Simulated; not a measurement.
# Run report: InSi2H7S (charge +1), single-point calculation

The run: single-point calculation of InSi2H7S, charge +1, multiplicity 2. Method and program: UKS CAM-B3LYP/def2-TZVP.

The geometry comes from this level: PBE0-D4/def2-TZVP.

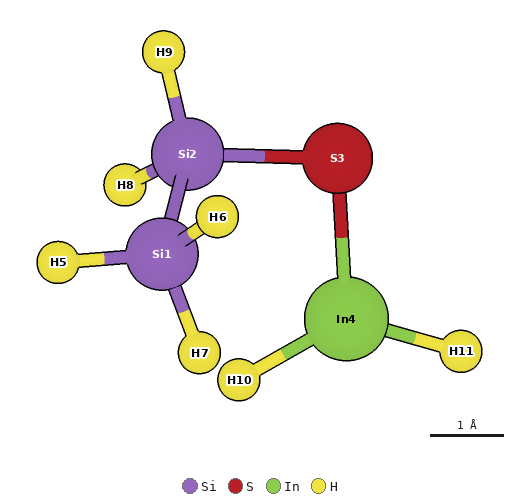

Fig. 1: The structure as given in the input (ball-and-stick view, seen at a tilt; atoms are numbered from 1 in the order of the input). Sticks mark near contacts. Bond lengths as drawn: H–In 1.71 Å, H–Si 1.49 Å, In–S 2.40 Å, Si–Si 2.34 Å and S–Si 2.14 Å.

### Summary

- outcome: converged
- total energy: −31871.1871 eV
- ⟨S²⟩: 0.760
- SCF solution under orbital rotations: stable
- hardware: 4 threads of Arm Neoverse V2, 23 GiB of memory available, shared host
- wall time: 11 s (CPU time 39 s)
- peak memory: 1.1 GiB

### Input
```yaml
crystal:
  periodic: [false, false, false]
  atoms:
    - {symbol: Si, position_ang: [-0.811975, 1.677526, -0.142172]}
    - {symbol: Si, position_ang: [1.246839, 0.577887, 0.001642]}
    - {symbol: S, position_ang: [1.104886, -0.986384, 1.450025]}
    - {symbol: In, position_ang: [-0.283613, -2.530450, 0.247195]}
    - {symbol: H, position_ang: [-0.846675, 2.712224, -1.212478]}
    - {symbol: H, position_ang: [-1.130737, 2.319005, 1.161543]}
    - {symbol: H, position_ang: [-1.866942, 0.663614, -0.430429]}
    - {symbol: H, position_ang: [1.642977, 0.051070, -1.334219]}
    - {symbol: H, position_ang: [2.308129, 1.514136, 0.460300]}
    - {symbol: H, position_ang: [-0.666291, -2.083368, -1.360196]}
    - {symbol: H, position_ang: [-0.696608, -3.915260, 1.158789]}
basis:
  gaussian: {orbitals: def2-TZVP}
total_charge: 1
magnetization: {spin_polarized: true, initial_magnetization: 1}
hamiltonian: {xc: {name: CAM-B3LYP}}
```

Command:
```bash
dft run in.yaml --threads 4 --pin off --events-out ev --progress --plain --max-ram 10444MiB
```

### The program's output
```
Functional definition: CAM-B3LYP
  name "CAM-B3LYP"
  cite "Yanai, Tew & Handy, Chem. Phys. Lett. 393, 51 (2004) doi:10.1016/j.cplett.2004.06.011"
  cite "Iikura, Tsuneda, Yanai & Hirao, J. Chem. Phys. 115, 3540 (2001) doi:10.1063/1.1383587"
  cite "Becke, Phys. Rev. A 38, 3098 (1988) doi:10.1103/PhysRevA.38.3098"
  cite "Lee, Yang & Parr, Phys. Rev. B 37, 785 (1988) doi:10.1103/PhysRevB.37.785"
  cite "Vosko, Wilk & Nusair, Can. J. Phys. 58, 1200 (1980) doi:10.1139/p80-159"
  parameter alpha = 0.19
  parameter beta = 0.46
  parameter omega = 0.33/bohr
  parameter ac = 0.81
  # Exact exchange under (alpha + beta erf(omega r))/r, Becke's under what is left of 1/r.
  exchange = (1 - alpha - beta)*b88_x + beta*b88_x_sr(omega) + alpha*exact_x + beta*exact_x_lr(omega)
  correlation = (1 - ac)*vwn5_c + ac*lyp_c
1566 factors; their error is unknown
437 factors; integrals over basis functions are off by at most 1.8e-5 eV
mean field evaluation 1: about -31864.5588 eV, gradient 2.6e1 eV
mean field evaluation 2: about -31856.5505 eV, gradient 4.7e1 eV
mean field evaluation 4: about -31870.7579 eV, gradient 6.5e0 eV
mean field evaluation 8: about -31871.0870 eV, gradient 2.4e-1 eV
mean field evaluation 16: about -31871.1869 eV, gradient 1.0e-2 eV
mean field evaluation 32: about -31871.0963 eV, gradient 1.8e0 eV
mean field -31871.18689374 eV, -1171.2445152785 hartree, gradient 5.0e-5 eV, S^2 0.759653; 2 other end points of the search recorded, 0 dependent functions left out
reference -31871.18705769 eV, -1171.2445213038 hartree; 36, 35 occupied and 167, 168 virtual orbitals, 1566 factors
Total energy: -31871.18705769 eV, -1171.2445213038 hartree
```
